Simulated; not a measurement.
**AlH4 (doublet): PBE, revPBE, r2SCAN over a scan of the distance Al1–H4 along a hydrogen transfer, cc-pVDZ**

How well do these functionals follow the top wave-function level for AlH4 (doublet) over a scan of the distance Al1–H4 along a hydrogen transfer?

The runs use an electronic-structure code, Gaussian basis; cc-pVDZ, all electrons in the functionals.

Plan: PBE, revPBE, r2SCAN, at 1.475 Å; 1.586 Å; 1.630 Å; 1.674 Å; 1.717 Å; 1.761 Å; 1.805 Å; 1.849 Å; 1.893 Å.

8 further runs of the same task are left out: 8 for a known fault of the program.

## 1. What is computed

The geometry derives from fragments relaxed apart (PBE0/def2-TZVP) and kept rigid, so it is no stationary point. A hydrogen atom is moved between rigid fragments.

5 atoms, charge 0, spin multiplicity 2.

Atoms are counted from 1 here; the program's logs count them from 0.

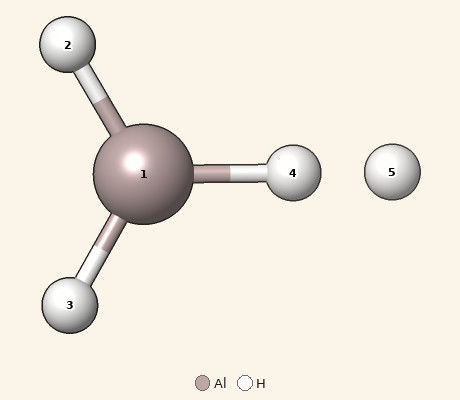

The structure; aluminium light grey, hydrogen white; atoms are numbered from 1 in the order of the file.

As a file:

```xyz
5
AlH4
Al   -0.0857    0.0000    0.0000
H    -0.8787    1.3734    0.0000
H    -0.8787   -1.3734    0.0000
H     1.5001    0.0000    0.0000
H     2.5523    0.0000    0.0000
```

No dispersion term is added.

The geometry shown and the zero of energy belong to the point 1.586 Å. The yardstick, FCI, and other wave-function levels (R restricted, U unrestricted, valence and pair active spaces) come from earlier runs.

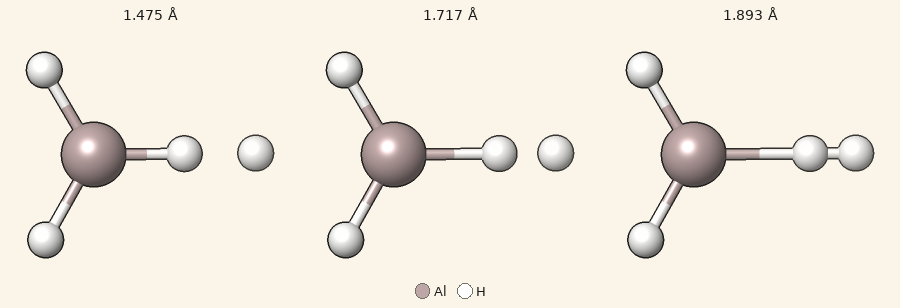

Three points of the scan; sticks are drawn by distance.

## 2. PBE, 1.475 Å

in.yaml reads:

```yaml
crystal:
  periodic: [false, false, false]
  atoms:
    - {symbol: Al, position_ang: [-0.082133, 0.000000, 0.000000]}
    - {symbol: H, position_ang: [-0.875057, 1.373384, 0.000000]}
    - {symbol: H, position_ang: [-0.875057, -1.373384, 0.000000]}
    - {symbol: H, position_ang: [1.392867, 0.000000, 0.000000]}
    - {symbol: H, position_ang: [2.555867, 0.000000, 0.000000]}
basis:
  gaussian: {orbitals: cc-pVDZ}
magnetization: {spin_polarized: true, initial_magnetization: 1}
hamiltonian: {xc: {name: PBE}}
output: {orbitals: {seedname: orbitals}}
```

On the command line:

```
$ dft run in.yaml --threads 1 --pin off --events-out ev --progress --plain --max-ram 2816MiB --backend cpu
```

What it wrote (excerpt; [...] marks lines left out):

```text
Functional definition: PBE
  name "PBE"
  cite "Perdew, Burke & Ernzerhof, Phys. Rev. Lett. 77, 3865 (1996) doi:10.1103/PhysRevLett.77.3865"
  parent pbe
[...]
485 factors; their error is unknown
[...]
mean field -6653.87579481 eV, -244.5254253001 hartree, gradient 1.4e-5 eV, S^2 0.752866; 3 other end points of the search recorded, 0 dependent functions left out
reference -6653.87583678 eV, -244.5254268428 hartree; 9, 8 occupied and 29, 30 virtual orbitals, 485 factors
Total energy: -6653.87583678 eV, -244.5254268428 hartree
```

It took 1.2 s on 1 thread of AMD EPYC 7R13, shared host.

From the report: ⟨S²⟩ of the determinant 0.753 (pure doublet: 0.75).

## 3. PBE, 1.586 Å

in.yaml reads:

```yaml
crystal:
  periodic: [false, false, false]
  atoms:
    - {symbol: Al, position_ang: [-0.085736, 0.000000, 0.000000]}
    - {symbol: H, position_ang: [-0.878659, 1.373384, 0.000000]}
    - {symbol: H, position_ang: [-0.878659, -1.373384, 0.000000]}
    - {symbol: H, position_ang: [1.500112, 0.000000, 0.000000]}
    - {symbol: H, position_ang: [2.552264, 0.000000, 0.000000]}
basis:
  gaussian: {orbitals: cc-pVDZ}
magnetization: {spin_polarized: true, initial_magnetization: 1}
hamiltonian: {xc: {name: PBE}}
output: {orbitals: {seedname: orbitals}}
```

Same command.

What it wrote (excerpt; [...] marks lines left out):

```text
Functional definition: PBE
  name "PBE"
  cite "Perdew, Burke & Ernzerhof, Phys. Rev. Lett. 77, 3865 (1996) doi:10.1103/PhysRevLett.77.3865"
  parent pbe
[...]
485 factors; their error is unknown
[...]
mean field -6654.16247419 eV, -244.5359605733 hartree, gradient 1.4e-5 eV, S^2 0.753580; 4 other end points of the search recorded, 0 dependent functions left out
reference -6654.16251614 eV, -244.5359621148 hartree; 9, 8 occupied and 29, 30 virtual orbitals, 485 factors
Total energy: -6654.16251614 eV, -244.5359621148 hartree
```

Wall time 1.4 s (1 thread of AMD EPYC 7R13, shared host).

From the report: ⟨S²⟩ of the determinant 0.754 (pure doublet: 0.75).

## 4. PBE, 1.630 Å

in.yaml reads:

```yaml
crystal:
  periodic: [false, false, false]
  atoms:
    - {symbol: Al, position_ang: [-0.087171, 0.000000, 0.000000]}
    - {symbol: H, position_ang: [-0.880094, 1.373384, 0.000000]}
    - {symbol: H, position_ang: [-0.880094, -1.373384, 0.000000]}
    - {symbol: H, position_ang: [1.542829, 0.000000, 0.000000]}
    - {symbol: H, position_ang: [2.550829, 0.000000, 0.000000]}
basis:
  gaussian: {orbitals: cc-pVDZ}
magnetization: {spin_polarized: true, initial_magnetization: 1}
hamiltonian: {xc: {name: PBE}}
output: {orbitals: {seedname: orbitals}}
```

Same command.

What it wrote (excerpt; [...] marks lines left out):

```text
Functional definition: PBE
  name "PBE"
  cite "Perdew, Burke & Ernzerhof, Phys. Rev. Lett. 77, 3865 (1996) doi:10.1103/PhysRevLett.77.3865"
  parent pbe
[...]
485 factors; their error is unknown
[...]
mean field -6654.25233354 eV, -244.5392628435 hartree, gradient 1.4e-5 eV, S^2 0.753675; 4 other end points of the search recorded, 0 dependent functions left out
reference -6654.25237534 eV, -244.5392643794 hartree; 9, 8 occupied and 29, 30 virtual orbitals, 485 factors
Total energy: -6654.25237534 eV, -244.5392643794 hartree
```

Wall time 1.6 s (1 thread of AMD EPYC 7R13, shared host).

From the report: ⟨S²⟩ of the determinant 0.754 (pure doublet: 0.75).

From 1.586 Å: -0.090 eV.

## 5. PBE, 1.674 Å

in.yaml reads:

```yaml
crystal:
  periodic: [false, false, false]
  atoms:
    - {symbol: Al, position_ang: [-0.088601, 0.000000, 0.000000]}
    - {symbol: H, position_ang: [-0.881524, 1.373384, 0.000000]}
    - {symbol: H, position_ang: [-0.881524, -1.373384, 0.000000]}
    - {symbol: H, position_ang: [1.585399, 0.000000, 0.000000]}
    - {symbol: H, position_ang: [2.549399, 0.000000, 0.000000]}
basis:
  gaussian: {orbitals: cc-pVDZ}
magnetization: {spin_polarized: true, initial_magnetization: 1}
hamiltonian: {xc: {name: PBE}}
output: {orbitals: {seedname: orbitals}}
```

Launched as before.

What it wrote (excerpt; [...] marks lines left out):

```text
Functional definition: PBE
  name "PBE"
  cite "Perdew, Burke & Ernzerhof, Phys. Rev. Lett. 77, 3865 (1996) doi:10.1103/PhysRevLett.77.3865"
  parent pbe
[...]
485 factors; their error is unknown
[...]
mean field -6654.33259562 eV, -244.5422124204 hartree, gradient 1.4e-5 eV, S^2 0.753616; 4 other end points of the search recorded, 0 dependent functions left out
reference -6654.33263717 eV, -244.5422139473 hartree; 9, 8 occupied and 29, 30 virtual orbitals, 485 factors
Total energy: -6654.33263717 eV, -244.5422139473 hartree
```

Run time: 3.2 s. Hardware: 1 thread of AMD EPYC 7R13, shared host.

From the report: ⟨S²⟩ of the determinant 0.754 (pure doublet: 0.75).

From 1.586 Å: -0.170 eV.

## 6. PBE, 1.717 Å

in.yaml reads:

```yaml
crystal:
  periodic: [false, false, false]
  atoms:
    - {symbol: Al, position_ang: [-0.089998, 0.000000, 0.000000]}
    - {symbol: H, position_ang: [-0.882922, 1.373384, 0.000000]}
    - {symbol: H, position_ang: [-0.882922, -1.373384, 0.000000]}
    - {symbol: H, position_ang: [1.627002, 0.000000, 0.000000]}
    - {symbol: H, position_ang: [2.548002, 0.000000, 0.000000]}
basis:
  gaussian: {orbitals: cc-pVDZ}
magnetization: {spin_polarized: true, initial_magnetization: 1}
hamiltonian: {xc: {name: PBE}}
output: {orbitals: {seedname: orbitals}}
```

Same command.

What it wrote (excerpt; [...] marks lines left out):

```text
Functional definition: PBE
  name "PBE"
  cite "Perdew, Burke & Ernzerhof, Phys. Rev. Lett. 77, 3865 (1996) doi:10.1103/PhysRevLett.77.3865"
  parent pbe
[...]
485 factors; their error is unknown
[...]
mean field -6654.40173160 eV, -244.5447531208 hartree, gradient 1.4e-5 eV, S^2 0.753414; 4 other end points of the search recorded, 0 dependent functions left out
reference -6654.40177285 eV, -244.5447546367 hartree; 9, 8 occupied and 29, 30 virtual orbitals, 485 factors
Total energy: -6654.40177285 eV, -244.5447546367 hartree
```

Wall time 3.2 s (1 thread of AMD EPYC 7R13, shared host).

From the report: ⟨S²⟩ of the determinant 0.753 (pure doublet: 0.75).

From 1.586 Å: -0.239 eV.

## 7. PBE, 1.761 Å

in.yaml reads:

```yaml
crystal:
  periodic: [false, false, false]
  atoms:
    - {symbol: Al, position_ang: [-0.091428, 0.000000, 0.000000]}
    - {symbol: H, position_ang: [-0.884352, 1.373384, 0.000000]}
    - {symbol: H, position_ang: [-0.884352, -1.373384, 0.000000]}
    - {symbol: H, position_ang: [1.669572, 0.000000, 0.000000]}
    - {symbol: H, position_ang: [2.546572, 0.000000, 0.000000]}
basis:
  gaussian: {orbitals: cc-pVDZ}
magnetization: {spin_polarized: true, initial_magnetization: 1}
hamiltonian: {xc: {name: PBE}}
output: {orbitals: {seedname: orbitals}}
```

Same command.

What it wrote (excerpt; [...] marks lines left out):

```text
Functional definition: PBE
  name "PBE"
  cite "Perdew, Burke & Ernzerhof, Phys. Rev. Lett. 77, 3865 (1996) doi:10.1103/PhysRevLett.77.3865"
  parent pbe
[...]
485 factors; their error is unknown
[...]
mean field -6654.45976728 eV, -244.5468858928 hartree, gradient 1.3e-5 eV, S^2 0.753095; 4 other end points of the search recorded, 0 dependent functions left out
reference -6654.45980817 eV, -244.5468873955 hartree; 9, 8 occupied and 29, 30 virtual orbitals, 485 factors
Total energy: -6654.45980817 eV, -244.5468873955 hartree
```

It took 3.7 s on 1 thread of AMD EPYC 7R13, shared host.

From the report: ⟨S²⟩ of the determinant 0.753 (pure doublet: 0.75).

From 1.586 Å: -0.297 eV.

## 8. PBE, 1.805 Å

in.yaml reads:

```yaml
crystal:
  periodic: [false, false, false]
  atoms:
    - {symbol: Al, position_ang: [-0.092858, 0.000000, 0.000000]}
    - {symbol: H, position_ang: [-0.885782, 1.373384, 0.000000]}
    - {symbol: H, position_ang: [-0.885782, -1.373384, 0.000000]}
    - {symbol: H, position_ang: [1.712142, 0.000000, 0.000000]}
    - {symbol: H, position_ang: [2.545142, 0.000000, 0.000000]}
basis:
  gaussian: {orbitals: cc-pVDZ}
magnetization: {spin_polarized: true, initial_magnetization: 1}
hamiltonian: {xc: {name: PBE}}
output: {orbitals: {seedname: orbitals}}
```

Same command.

What it wrote (excerpt; [...] marks lines left out):

```text
Functional definition: PBE
  name "PBE"
  cite "Perdew, Burke & Ernzerhof, Phys. Rev. Lett. 77, 3865 (1996) doi:10.1103/PhysRevLett.77.3865"
  parent pbe
[...]
485 factors; their error is unknown
[...]
mean field -6654.49851024 eV, -244.5483096703 hartree, gradient 1.2e-5 eV, S^2 0.752716; 4 other end points of the search recorded, 0 dependent functions left out
reference -6654.49855074 eV, -244.5483111588 hartree; 9, 8 occupied and 29, 30 virtual orbitals, 485 factors
Total energy: -6654.49855074 eV, -244.5483111588 hartree
```

It took 1.5 s on 1 thread of AMD EPYC 7R13, shared host.

From the report: ⟨S²⟩ of the determinant 0.753 (pure doublet: 0.75).

From 1.586 Å: -0.336 eV.

## 9. PBE, 1.849 Å

in.yaml reads:

```yaml
crystal:
  periodic: [false, false, false]
  atoms:
    - {symbol: Al, position_ang: [-0.094288, 0.000000, 0.000000]}
    - {symbol: H, position_ang: [-0.887212, 1.373384, 0.000000]}
    - {symbol: H, position_ang: [-0.887212, -1.373384, 0.000000]}
    - {symbol: H, position_ang: [1.754712, 0.000000, 0.000000]}
    - {symbol: H, position_ang: [2.543712, 0.000000, 0.000000]}
basis:
  gaussian: {orbitals: cc-pVDZ}
magnetization: {spin_polarized: true, initial_magnetization: 1}
hamiltonian: {xc: {name: PBE}}
output: {orbitals: {seedname: orbitals}}
```

Launched as before.

What it wrote (excerpt; [...] marks lines left out):

```text
Functional definition: PBE
  name "PBE"
  cite "Perdew, Burke & Ernzerhof, Phys. Rev. Lett. 77, 3865 (1996) doi:10.1103/PhysRevLett.77.3865"
  parent pbe
[...]
485 factors; their error is unknown
[...]
mean field -6654.50783491 eV, -244.5486523457 hartree, gradient 1.1e-5 eV, S^2 0.752332; 4 other end points of the search recorded, 0 dependent functions left out
reference -6654.50787504 eV, -244.5486538202 hartree; 9, 8 occupied and 29, 30 virtual orbitals, 485 factors
Total energy: -6654.50787504 eV, -244.5486538202 hartree
```

Wall time 1.1 s (1 thread of AMD EPYC 7R13, shared host).

From the report: ⟨S²⟩ of the determinant 0.752 (pure doublet: 0.75).

From 1.586 Å: -0.345 eV.

## 10. PBE, 1.893 Å

in.yaml reads:

```yaml
crystal:
  periodic: [false, false, false]
  atoms:
    - {symbol: Al, position_ang: [-0.095718, 0.000000, 0.000000]}
    - {symbol: H, position_ang: [-0.888642, 1.373384, 0.000000]}
    - {symbol: H, position_ang: [-0.888642, -1.373384, 0.000000]}
    - {symbol: H, position_ang: [1.797282, 0.000000, 0.000000]}
    - {symbol: H, position_ang: [2.542282, 0.000000, 0.000000]}
basis:
  gaussian: {orbitals: cc-pVDZ}
magnetization: {spin_polarized: true, initial_magnetization: 1}
hamiltonian: {xc: {name: PBE}}
output: {orbitals: {seedname: orbitals}}
```

The command is unchanged.

What it wrote (excerpt; [...] marks lines left out):

```text
Functional definition: PBE
  name "PBE"
  cite "Perdew, Burke & Ernzerhof, Phys. Rev. Lett. 77, 3865 (1996) doi:10.1103/PhysRevLett.77.3865"
  parent pbe
[...]
485 factors; their error is unknown
[...]
mean field -6654.47342744 eV, -244.5473878942 hartree, gradient 1.1e-5 eV, S^2 0.751986; 4 other end points of the search recorded, 0 dependent functions left out
reference -6654.47346723 eV, -244.5473893566 hartree; 9, 8 occupied and 29, 30 virtual orbitals, 485 factors
Total energy: -6654.47346723 eV, -244.5473893566 hartree
```

Run time: 1.1 s. Hardware: 1 thread of AMD EPYC 7R13, shared host.

From the report: ⟨S²⟩ of the determinant 0.752 (pure doublet: 0.75).

From 1.586 Å: -0.311 eV.

## 11. revPBE, 1.475 Å

in.yaml reads:

```yaml
crystal:
  periodic: [false, false, false]
  atoms:
    - {symbol: Al, position_ang: [-0.082133, 0.000000, 0.000000]}
    - {symbol: H, position_ang: [-0.875057, 1.373384, 0.000000]}
    - {symbol: H, position_ang: [-0.875057, -1.373384, 0.000000]}
    - {symbol: H, position_ang: [1.392867, 0.000000, 0.000000]}
    - {symbol: H, position_ang: [2.555867, 0.000000, 0.000000]}
basis:
  gaussian: {orbitals: cc-pVDZ}
magnetization: {spin_polarized: true, initial_magnetization: 1}
hamiltonian: {xc: {name: revPBE}}
```

The command is unchanged.

What it wrote (excerpt; [...] marks lines left out):

```text
Functional definition: revPBE
  name "revPBE"
  cite "Zhang & Yang, Phys. Rev. Lett. 80, 890 (1998) doi:10.1103/PhysRevLett.80.890"
  cite "Perdew, Burke & Ernzerhof, Phys. Rev. Lett. 77, 3865 (1996) doi:10.1103/PhysRevLett.77.3865"
[...]
485 factors; their error is unknown
[...]
mean field -6656.62858561 eV, -244.6265884964 hartree, gradient 1.4e-5 eV, S^2 0.753079; 3 other end points of the search recorded, 0 dependent functions left out
reference -6656.62863790 eV, -244.6265904179 hartree; 9, 8 occupied and 29, 30 virtual orbitals, 485 factors
Total energy: -6656.62863790 eV, -244.6265904179 hartree
```

Run time: 1.1 s. Hardware: 1 thread of AMD EPYC 7R13, shared host.

From the report: ⟨S²⟩ of the determinant 0.753 (pure doublet: 0.75).

## 12. revPBE, 1.586 Å

in.yaml reads:

```yaml
crystal:
  periodic: [false, false, false]
  atoms:
    - {symbol: Al, position_ang: [-0.085736, 0.000000, 0.000000]}
    - {symbol: H, position_ang: [-0.878659, 1.373384, 0.000000]}
    - {symbol: H, position_ang: [-0.878659, -1.373384, 0.000000]}
    - {symbol: H, position_ang: [1.500112, 0.000000, 0.000000]}
    - {symbol: H, position_ang: [2.552264, 0.000000, 0.000000]}
basis:
  gaussian: {orbitals: cc-pVDZ}
magnetization: {spin_polarized: true, initial_magnetization: 1}
hamiltonian: {xc: {name: revPBE}}
```

The command is unchanged.

What it wrote (excerpt; [...] marks lines left out):

```text
Functional definition: revPBE
  name "revPBE"
  cite "Zhang & Yang, Phys. Rev. Lett. 80, 890 (1998) doi:10.1103/PhysRevLett.80.890"
  cite "Perdew, Burke & Ernzerhof, Phys. Rev. Lett. 77, 3865 (1996) doi:10.1103/PhysRevLett.77.3865"
[...]
485 factors; their error is unknown
[...]
mean field -6656.92086471 eV, -244.6373295549 hartree, gradient 1.5e-5 eV, S^2 0.753890; 4 other end points of the search recorded, 0 dependent functions left out
reference -6656.92091696 eV, -244.6373314751 hartree; 9, 8 occupied and 29, 30 virtual orbitals, 485 factors
Total energy: -6656.92091696 eV, -244.6373314751 hartree
```

Run time: 2.6 s. Hardware: 1 thread of AMD EPYC 7R13, shared host.

From the report: ⟨S²⟩ of the determinant 0.754 (pure doublet: 0.75).

## 13. revPBE, 1.630 Å

in.yaml reads:

```yaml
crystal:
  periodic: [false, false, false]
  atoms:
    - {symbol: Al, position_ang: [-0.087171, 0.000000, 0.000000]}
    - {symbol: H, position_ang: [-0.880094, 1.373384, 0.000000]}
    - {symbol: H, position_ang: [-0.880094, -1.373384, 0.000000]}
    - {symbol: H, position_ang: [1.542829, 0.000000, 0.000000]}
    - {symbol: H, position_ang: [2.550829, 0.000000, 0.000000]}
basis:
  gaussian: {orbitals: cc-pVDZ}
magnetization: {spin_polarized: true, initial_magnetization: 1}
hamiltonian: {xc: {name: revPBE}}
```

The command is unchanged.

What it wrote (excerpt; [...] marks lines left out):

```text
Functional definition: revPBE
  name "revPBE"
  cite "Zhang & Yang, Phys. Rev. Lett. 80, 890 (1998) doi:10.1103/PhysRevLett.80.890"
  cite "Perdew, Burke & Ernzerhof, Phys. Rev. Lett. 77, 3865 (1996) doi:10.1103/PhysRevLett.77.3865"
[...]
485 factors; their error is unknown
[...]
mean field -6657.01351325 eV, -244.6407343260 hartree, gradient 1.3e-5 eV, S^2 0.754013; 4 other end points of the search recorded, 0 dependent functions left out
reference -6657.01356530 eV, -244.6407362390 hartree; 9, 8 occupied and 29, 30 virtual orbitals, 485 factors
Total energy: -6657.01356530 eV, -244.6407362390 hartree
```

Wall time 2.5 s (1 thread of AMD EPYC 7R13, shared host).

From the report: ⟨S²⟩ of the determinant 0.754 (pure doublet: 0.75).

From 1.586 Å: -0.093 eV.

[end of part 1 of 3]
